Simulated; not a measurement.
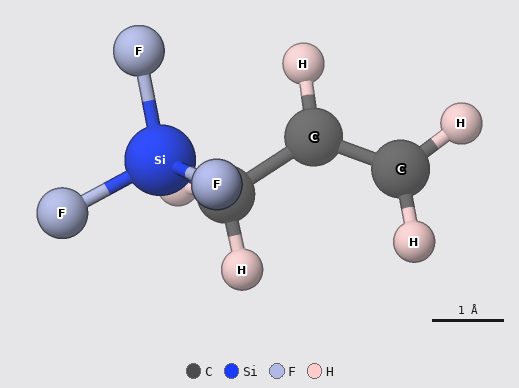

*The input geometry (ball-and-stick view, seen at a tilt).*

Bond lengths as drawn: C–C 1.33 to 1.50 Å, C–H 1.08 to 1.10 Å, C–Si 1.84 Å and F–Si 1.58 Å.

## Run report: C3H5F3Si, molecular dynamics (part 1 of 3)

- system: C3H5F3Si
- method: RKS revPBE-d3bj/def2-SVP

The geometry comes from this level: PBE0-D4/def2-TZVP.

### Input file
```yaml
crystal:
  periodic: [false, false, false]
  atoms:
    - {symbol: C, position_ang: [0.350061, -0.905058, 1.823322]}
    - {symbol: C, position_ang: [0.792194, -0.436401, 0.665297]}
    - {symbol: C, position_ang: [0.047165, -0.515876, -0.629177]}
    - {symbol: Si, position_ang: [-0.617289, 1.121454, -1.149083]}
    - {symbol: F, position_ang: [-1.260363, 1.050442, -2.589357]}
    - {symbol: F, position_ang: [-1.734198, 1.641738, -0.165388]}
    - {symbol: F, position_ang: [0.518610, 2.216673, -1.195313]}
    - {symbol: H, position_ang: [-0.606431, -1.411552, 1.905682]}
    - {symbol: H, position_ang: [0.931500, -0.798328, 2.730866]}
    - {symbol: H, position_ang: [1.754343, 0.068972, 0.630390]}
    - {symbol: H, position_ang: [-0.794816, -1.211558, -0.557282]}
    - {symbol: H, position_ang: [0.696223, -0.875604, -1.435858]}
basis:
  gaussian: {orbitals: def2-SVP}
hamiltonian: {xc: {name: revPBE}, dispersion: d3bj}
md: {timestep: 0.5 fs, n_steps: 50, ensemble: nvt_langevin, temperature: 1500, initial_velocities: maxwell_boltzmann, friction: 0.01, seed: 874}
```

Command:
```bash
dft run in.yaml --threads 4 --pin off --events-out ev --progress --plain --max-ram 11315MiB
```

### Log
```
Functional definition: revPBE
  name "revPBE"
  cite "Zhang & Yang, Phys. Rev. Lett. 80, 890 (1998) doi:10.1103/PhysRevLett.80.890"
  cite "Perdew, Burke & Ernzerhof, Phys. Rev. Lett. 77, 3865 (1996) doi:10.1103/PhysRevLett.77.3865"
  parameter kappa = 1.245
  parameter beta = 0.06672455060314922
  exchange = pbe_x(kappa = kappa, mu = beta*pi^2/3)
  correlation = pbe_c(beta = beta)
1404 factors; their error is unknown
mean field evaluation 1: about -19196.9437 eV, gradient 7.3e1 eV
mean field evaluation 2: about -19183.5040 eV, gradient 1.1e2 eV
mean field evaluation 4: about -19208.5960 eV, gradient 5.1e0 eV
mean field evaluation 8: about -19208.6480 eV, gradient 1.8e-1 eV
mean field evaluation 16: about -19208.5557 eV, gradient 4.0e-4 eV
mean field -19208.55566553 eV, -705.9014006816 hartree, gradient 2.3e-5 eV, S^2 0.000000; 0 other end points of the search recorded, 0 dependent functions left out
the calculation of the forces begins
reference -19208.55570844 eV, -705.9014022585 hartree; 32, 32 occupied and 95, 95 virtual orbitals, 1404 factors
md step     0: t =     0.00 fs  T =  1375.0 K  F+E_penalty+E_count = -19209.20801485 eV  E_kin = 2.132790 eV  (30 SCF iters)
these checks for a lower state are left out or cut short: starts, cluster_reference, orbital_swaps, neighbouring_geometries, increment
1404 factors; their error is unknown
mean field -19208.52877467 eV, -705.9004124605 hartree, gradient 2.6e-5 eV, S^2 0.000000; 0 other end points of the search recorded, 0 dependent functions left out
the calculation of the forces begins
reference -19208.52881744 eV, -705.9004140325 hartree; 32, 32 occupied and 95, 95 virtual orbitals, 1404 factors
md step     1: t =     0.50 fs  T =  1381.4 K  F+E_penalty+E_count = -19209.18153773 eV  E_kin = 2.142663 eV  (31 SCF iters, 3 dispersion substeps)
[... from here on the SCF iterations and repeated set-up lines of each step are left out, up to the last step ...]
md step     2: t =     1.00 fs  T =  1298.3 K  F+E_penalty+E_count = -19209.13112925 eV  E_kin = 2.013875 eV  (31 SCF iters, 3 dispersion substeps)
md step     3: t =     1.50 fs  T =  1240.4 K  F+E_penalty+E_count = -19209.06793660 eV  E_kin = 1.924074 eV  (31 SCF iters, 3 dispersion substeps)
md step     4: t =     2.00 fs  T =  1219.3 K  F+E_penalty+E_count = -19208.99857525 eV  E_kin = 1.891255 eV  (31 SCF iters, 3 dispersion substeps)
md step     5: t =     2.50 fs  T =  1233.4 K  F+E_penalty+E_count = -19208.92456967 eV  E_kin = 1.913082 eV  (31 SCF iters, 3 dispersion substeps)
md step     6: t =     3.00 fs  T =  1164.8 K  F+E_penalty+E_count = -19208.83573524 eV  E_kin = 1.806675 eV  (31 SCF iters, 3 dispersion substeps)
md step     7: t =     3.50 fs  T =  1096.6 K  F+E_penalty+E_count = -19208.72843942 eV  E_kin = 1.700990 eV  (31 SCF iters, 3 dispersion substeps)
md step     8: t =     4.00 fs  T =  1041.4 K  F+E_penalty+E_count = -19208.61006926 eV  E_kin = 1.615320 eV  (32 SCF iters, 3 dispersion substeps)
md step     9: t =     4.50 fs  T =   977.5 K  F+E_penalty+E_count = -19208.48422396 eV  E_kin = 1.516203 eV  (32 SCF iters, 3 dispersion substeps)
md step    10: t =     5.00 fs  T =   868.3 K  F+E_penalty+E_count = -19208.35968608 eV  E_kin = 1.346798 eV  (32 SCF iters, 3 dispersion substeps)
md step    11: t =     5.50 fs  T =   785.5 K  F+E_penalty+E_count = -19208.24925347 eV  E_kin = 1.218343 eV  (32 SCF iters, 3 dispersion substeps)
md step    12: t =     6.00 fs  T =   741.6 K  F+E_penalty+E_count = -19208.15652175 eV  E_kin = 1.150279 eV  (32 SCF iters, 3 dispersion substeps)
md step    13: t =     6.50 fs  T =   717.6 K  F+E_penalty+E_count = -19208.08218748 eV  E_kin = 1.113093 eV  (32 SCF iters, 3 dispersion substeps)
md step    14: t =     7.00 fs  T =   708.4 K  F+E_penalty+E_count = -19208.03665152 eV  E_kin = 1.098769 eV  (32 SCF iters, 3 dispersion substeps)
md step    15: t =     7.50 fs  T =   713.3 K  F+E_penalty+E_count = -19208.01837736 eV  E_kin = 1.106354 eV  (32 SCF iters, 3 dispersion substeps)
md step    16: t =     8.00 fs  T =   793.0 K  F+E_penalty+E_count = -19208.01070537 eV  E_kin = 1.230071 eV  (32 SCF iters, 3 dispersion substeps)
md step    17: t =     8.50 fs  T =   812.7 K  F+E_penalty+E_count = -19208.00276490 eV  E_kin = 1.260625 eV  (32 SCF iters, 3 dispersion substeps)
md step    18: t =     9.00 fs  T =   804.6 K  F+E_penalty+E_count = -19207.98870954 eV  E_kin = 1.247986 eV  (32 SCF iters, 3 dispersion substeps)
md step    19: t =     9.50 fs  T =   841.6 K  F+E_penalty+E_count = -19207.96168610 eV  E_kin = 1.305437 eV  (31 SCF iters, 3 dispersion substeps)
md step    20: t =    10.00 fs  T =   857.9 K  F+E_penalty+E_count = -19207.91864644 eV  E_kin = 1.330773 eV  (33 SCF iters, 3 dispersion substeps)
md step    21: t =    10.50 fs  T =   830.8 K  F+E_penalty+E_count = -19207.87489644 eV  E_kin = 1.288671 eV  (33 SCF iters, 3 dispersion substeps)
md step    22: t =    11.00 fs  T =   830.6 K  F+E_penalty+E_count = -19207.84411773 eV  E_kin = 1.288338 eV  (33 SCF iters, 3 dispersion substeps)
md step    23: t =    11.50 fs  T =   867.8 K  F+E_penalty+E_count = -19207.83623789 eV  E_kin = 1.346133 eV  (33 SCF iters, 3 dispersion substeps)
md step    24: t =    12.00 fs  T =   907.1 K  F+E_penalty+E_count = -19207.85986548 eV  E_kin = 1.406968 eV  (34 SCF iters, 3 dispersion substeps)
md step    25: t =    12.50 fs  T =   952.6 K  F+E_penalty+E_count = -19207.90574539 eV  E_kin = 1.477545 eV  (35 SCF iters, 3 dispersion substeps)
md step    26: t =    13.00 fs  T =  1055.2 K  F+E_penalty+E_count = -19207.95753732 eV  E_kin = 1.636746 eV  (35 SCF iters, 3 dispersion substeps)
md step    27: t =    13.50 fs  T =  1094.1 K  F+E_penalty+E_count = -19208.00057118 eV  E_kin = 1.697087 eV  (34 SCF iters, 3 dispersion substeps)
md step    28: t =    14.00 fs  T =  1108.6 K  F+E_penalty+E_count = -19208.02376629 eV  E_kin = 1.719580 eV  (34 SCF iters, 3 dispersion substeps)
md step    29: t =    14.50 fs  T =  1118.7 K  F+E_penalty+E_count = -19208.01376918 eV  E_kin = 1.735257 eV  (33 SCF iters, 3 dispersion substeps)
md step    30: t =    15.00 fs  T =  1120.5 K  F+E_penalty+E_count = -19207.97401428 eV  E_kin = 1.738005 eV  (34 SCF iters, 3 dispersion substeps)
md step    31: t =    15.50 fs  T =  1091.5 K  F+E_penalty+E_count = -19207.92174025 eV  E_kin = 1.693091 eV  (33 SCF iters, 3 dispersion substeps)
md step    32: t =    16.00 fs  T =  1091.7 K  F+E_penalty+E_count = -19207.86184166 eV  E_kin = 1.693318 eV  (33 SCF iters, 3 dispersion substeps)
md step    33: t =    16.50 fs  T =  1077.3 K  F+E_penalty+E_count = -19207.80745700 eV  E_kin = 1.671086 eV  (34 SCF iters, 3 dispersion substeps)
md step    34: t =    17.00 fs  T =  1064.1 K  F+E_penalty+E_count = -19207.77509800 eV  E_kin = 1.650545 eV  (33 SCF iters, 3 dispersion substeps)
md step    35: t =    17.50 fs  T =  1036.3 K  F+E_penalty+E_count = -19207.77978577 eV  E_kin = 1.607500 eV  (33 SCF iters, 3 dispersion substeps)
md step    36: t =    18.00 fs  T =  1002.9 K  F+E_penalty+E_count = -19207.82950818 eV  E_kin = 1.555623 eV  (33 SCF iters, 3 dispersion substeps)
md step    37: t =    18.50 fs  T =  1143.1 K  F+E_penalty+E_count = -19207.91498753 eV  E_kin = 1.773084 eV  (34 SCF iters, 3 dispersion substeps)
md step    38: t =    19.00 fs  T =  1168.3 K  F+E_penalty+E_count = -19208.01398363 eV  E_kin = 1.812145 eV  (33 SCF iters, 3 dispersion substeps)
md step    39: t =    19.50 fs  T =  1161.3 K  F+E_penalty+E_count = -19208.10612957 eV  E_kin = 1.801239 eV  (34 SCF iters, 3 dispersion substeps)
md step    40: t =    20.00 fs  T =  1262.9 K  F+E_penalty+E_count = -19208.17818041 eV  E_kin = 1.958863 eV  (34 SCF iters, 3 dispersion substeps)
md step    41: t =    20.50 fs  T =  1391.4 K  F+E_penalty+E_count = -19208.21584155 eV  E_kin = 2.158235 eV  (33 SCF iters, 3 dispersion substeps)
md step    42: t =    21.00 fs  T =  1406.1 K  F+E_penalty+E_count = -19208.20665727 eV  E_kin = 2.181100 eV  (33 SCF iters, 3 dispersion substeps)
md step    43: t =    21.50 fs  T =  1410.4 K  F+E_penalty+E_count = -19208.15571927 eV  E_kin = 2.187771 eV  (33 SCF iters, 3 dispersion substeps)
md step    44: t =    22.00 fs  T =  1380.4 K  F+E_penalty+E_count = -19208.09919208 eV  E_kin = 2.141195 eV  (34 SCF iters, 3 dispersion substeps)
md step    45: t =    22.50 fs  T =  1359.5 K  F+E_penalty+E_count = -19208.06974241 eV  E_kin = 2.108706 eV  (32 SCF iters, 3 dispersion substeps)
md step    46: t =    23.00 fs  T =  1318.5 K  F+E_penalty+E_count = -19208.07702790 eV  E_kin = 2.045143 eV  (33 SCF iters, 3 dispersion substeps)
md step    47: t =    23.50 fs  T =  1328.6 K  F+E_penalty+E_count = -19208.10771169 eV  E_kin = 2.060870 eV  (32 SCF iters, 3 dispersion substeps)
md step    48: t =    24.00 fs  T =  1337.6 K  F+E_penalty+E_count = -19208.13747324 eV  E_kin = 2.074838 eV  (32 SCF iters, 3 dispersion substeps)
md step    49: t =    24.50 fs  T =  1293.5 K  F+E_penalty+E_count = -19208.14205641 eV  E_kin = 2.006317 eV  (32 SCF iters, 3 dispersion substeps)
these checks for a lower state are left out or cut short: starts, cluster_reference, orbital_swaps, neighbouring_geometries, increment
1404 factors; their error is unknown
mean field evaluation 416: about -19207.4878 eV, gradient 9.1e-6 eV
mean field -19207.48781219 eV, -705.8621577952 hartree, gradient 9.1e-6 eV, S^2 0.000000; 0 other end points of the search recorded, 0 dependent functions left out
the calculation of the forces begins
reference -19207.48785524 eV, -705.8621593772 hartree; 32, 32 occupied and 95, 95 virtual orbitals, 1404 factors
1404 factors; their error is unknown
mean field -19207.48781219 eV, -705.8621577952 hartree, gradient 2.3e-5 eV, S^2 0.000000; 1 other end points of the search recorded, 0 dependent functions left out
the calculation of the forces begins
reference -19207.48785524 eV, -705.8621593772 hartree; 32, 32 occupied and 95, 95 virtual orbitals, 1404 factors
md step    50: t =    25.00 fs  T =  1301.9 K  F+E_penalty+E_count = -19208.10587636 eV  E_kin = 2.019459 eV  (33 SCF iters, 3 dispersion substeps)
```

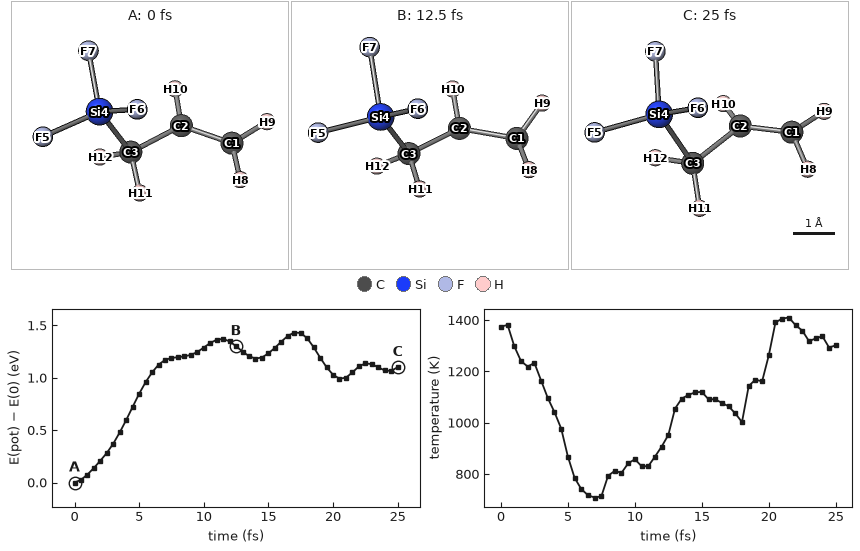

*Frames of the molecular dynamics (ball-and-stick, seen at a tilt) above the curves, on which the letters mark them.*

The trajectory kept here has 51 frames over 25 fs. The temperature starts at 1375 K, ranges from 708 to 1410 K and averages 1195 K over the second half. The potential energy ends 1.102 eV above its first value. After an unweighted best fit of the last frame on the first, the root-mean-square displacement is 0.27 Å.

```
Total energy: -19208.10591941 eV, -705.8848728165 hartree
Atom 0 at     0.553725    -0.718352     1.819477 Å, force     1.828141    -1.402148     2.515533 eV/Å
Atom 1 at     0.964525    -0.518217     0.582094 Å, force    -3.505522    -1.272029    -3.046621 eV/Å
Atom 2 at    -0.029732    -0.755590    -0.667256 Å, force     0.371166     2.716987     0.382551 eV/Å
Atom 3 at    -0.723110     1.140990    -1.134069 Å, force    -1.114333    -0.560527     1.477507 eV/Å
Atom 4 at    -1.190324     1.225607    -2.730999 Å, force     0.086854    -0.049552     1.231059 eV/Å
Atom 5 at    -1.923243     1.793000    -0.059843 Å, force     1.701707    -1.118643    -1.906955 eV/Å
Atom 6 at     0.529149     2.196516    -0.997763 Å, force    -0.316242    -0.480953    -0.057632 eV/Å
Atom 7 at    -0.326522    -1.325543     2.076376 Å, force    -0.567630     0.661656    -0.079912 eV/Å
Atom 8 at     1.362228    -0.754147     2.630207 Å, force    -0.949537     0.417687    -0.633890 eV/Å
Atom 9 at     1.934442    -0.355186     0.207749 Å, force     1.854464     0.929464    -0.005075 eV/Å
Atom 10 at    -0.762166    -1.618794    -0.678596 Å, force     0.411997     0.827287     0.281859 eV/Å
Atom 11 at     0.582769    -0.753077    -1.588329 Å, force     0.198934    -0.669228    -0.158424 eV/Å
Dipole moment:     0.215704    -0.572257     0.063069 e Å
```

### Trajectory as extended XYZ (Å, eV, eV/Å), 38 of the 51 frames kept, from step=0 to step=50
```
12
Properties=species:S:1:pos:R:3:forces:R:3 step=0 time_fs=0.0 energy=-19209.20802 temperature=1375.0
C     0.3501   -0.9051    1.8233   -0.2112  -0.2371   0.6559
C     0.7922   -0.4364    0.6653    0.1164   0.1844  -0.7577
C     0.0472   -0.5159   -0.6292    0.0693   0.0618   0.0794
Si   -0.6173    1.1215   -1.1491    0.5301  -1.3121   0.4017
F    -1.2604    1.0504   -2.5894   -0.7619  -0.1240  -1.7374
F    -1.7342    1.6417   -0.1654   -1.3490   0.5937   1.2246
F     0.5186    2.2167   -1.1953    1.4022   1.2806  -0.0311
H    -0.6064   -1.4116    1.9057   -0.5423  -0.2864   0.0606
H     0.9315   -0.7983    2.7309    0.3253   0.0562   0.5444
H     1.7543    0.0690    0.6304    0.5285   0.2988  -0.0388
H    -0.7948   -1.2116   -0.5573   -0.4132  -0.3418   0.0126
H     0.6962   -0.8756   -1.4359    0.3058  -0.1740  -0.4142
12
Properties=species:S:1:pos:R:3:forces:R:3 step=1 time_fs=0.5 energy=-19209.18154 temperature=1381.4
C     0.3613   -0.9037    1.8226   -0.8608  -0.4420   0.8354
C     0.7911   -0.4466    0.6665    0.2130   0.4441  -1.3245
C     0.0491   -0.5121   -0.6330   -0.4496  -0.2884   0.5232
Si   -0.6237    1.1160   -1.1472    0.9413  -0.8409   0.2971
F    -1.2574    1.0561   -2.5923   -0.7792  -0.1492  -1.7083
F    -1.7354    1.6433   -0.1636   -1.3899   0.5850   1.2489
F     0.5211    2.2185   -1.1962    1.0788   0.9749  -0.0018
H    -0.6052   -1.3900    1.9185   -0.5138  -0.3377   0.0509
H     0.9164   -0.7580    2.7276    0.6170   0.0718   0.8808
H     1.7387    0.0714    0.6383    0.7942   0.4064  -0.0930
H    -0.8104   -1.2021   -0.5419   -0.1371  -0.1459  -0.0723
H     0.6796   -0.8835   -1.4365    0.4861  -0.2782  -0.6363
12
Properties=species:S:1:pos:R:3:forces:R:3 step=3 time_fs=1.5 energy=-19209.06794 temperature=1240.4
C     0.3831   -0.9015    1.8227   -2.0276  -0.8700   1.4487
C     0.7885   -0.4658    0.6679    0.7303   1.0985  -2.3616
C     0.0524   -0.5041   -0.6413   -1.2688  -1.0176   1.2666
Si   -0.6367    1.1054   -1.1443    1.6409   0.1099   0.1694
F    -1.2516    1.0674   -2.5981   -0.8162  -0.1937  -1.6610
F    -1.7395    1.6461   -0.1584   -1.3944   0.5330   1.2261
F     0.5263    2.2238   -1.1962    0.4586   0.3911   0.0538
H    -0.6060   -1.3494    1.9464   -0.3121  -0.3855  -0.0083
H     0.8888   -0.6837    2.7287    0.9883   0.1278   1.2249
H     1.7161    0.0836    0.6536    0.9401   0.4200  -0.1885
H    -0.8396   -1.1856   -0.5092    0.3897   0.2054  -0.2839
H     0.6517   -0.8986   -1.4441    0.6712  -0.4189  -0.8862
12
Properties=species:S:1:pos:R:3:forces:R:3 step=4 time_fs=2.0 energy=-19208.99858 temperature=1219.3
C     0.3924   -0.9004    1.8232   -2.4231  -0.9998   2.0099
C     0.7867   -0.4753    0.6680    1.1767   1.5190  -2.8067
C     0.0541   -0.5000   -0.6456   -1.5129  -1.4160   1.4990
Si   -0.6431    1.0996   -1.1428    1.9397   0.5939   0.1020
F    -1.2487    1.0728   -2.6011   -0.8282  -0.2160  -1.6259
F    -1.7421    1.6468   -0.1558   -1.3821   0.4989   1.2024
F     0.5288    2.2269   -1.1957    0.1661   0.1145   0.0808
H    -0.6083   -1.3290    1.9608   -0.1842  -0.4058  -0.0443
H     0.8791   -0.6482    2.7343    0.9925   0.0974   1.0948
H     1.7107    0.0920    0.6633    0.7914   0.2950  -0.2443
H    -0.8534   -1.1773   -0.4917    0.6301   0.3438  -0.4113
H     0.6428   -0.9051   -1.4518    0.6340  -0.4250  -0.8563
```

Timing: the run behind this (12 atoms in its input) took 61 s of wall time on 4 threads of Arm Neoverse V2. The host was shared, and the program was a development build.
